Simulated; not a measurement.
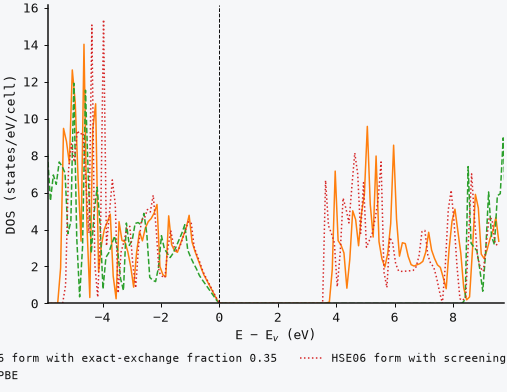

Total densities of states of MnS, space group P6_3mc, 4 atoms in the cell, MnS type, by three methods on the same cell. Each is counted from its own valence-band top.

Question: What changes from one method to the other?

Answer: HSE06 form with exact-exchange fraction 0.35 gives a gap of 3.53 eV, LC-wPBE gives a gap of 8.23 eV and HSE06 form with screening 0.15 1/A gives a gap of 3.47 eV.

Settings. HSE06 form with exact-exchange fraction 0.35: DFT HSE06 form with exact-exchange fraction 0.35, screening 0.3 1/A, scalar-relativistic, plane waves, PAW, spin-polarised, 4×4×2 k mesh, 420 eV cutoff, Gaussian smearing of 0.05 eV. LC-wPBE: DFT LC-wPBE, scalar-relativistic, plane waves, PAW, spin-polarised, 4×4×2 k mesh, 420 eV cutoff. HSE06 form with screening 0.15 1/A: DFT HSE06 form with screening 0.15 1/A, scalar-relativistic, plane waves, PAW, spin-polarised, 4×4×2 k mesh, 420 eV cutoff, Gaussian smearing of 0.05 eV.

The atoms aren't at rest in this cell (largest force 0.3 eV/Å), so the relaxed material can differ.

Run times: 3 timed runs behind this (inputs of 4 atoms) took 30 to 36 s of wall time each, on 4 threads of Arm Neoverse V1. Among them: LC-wPBE single point, 36 s. The hosts were shared, so the times are rough. The program was a development build.
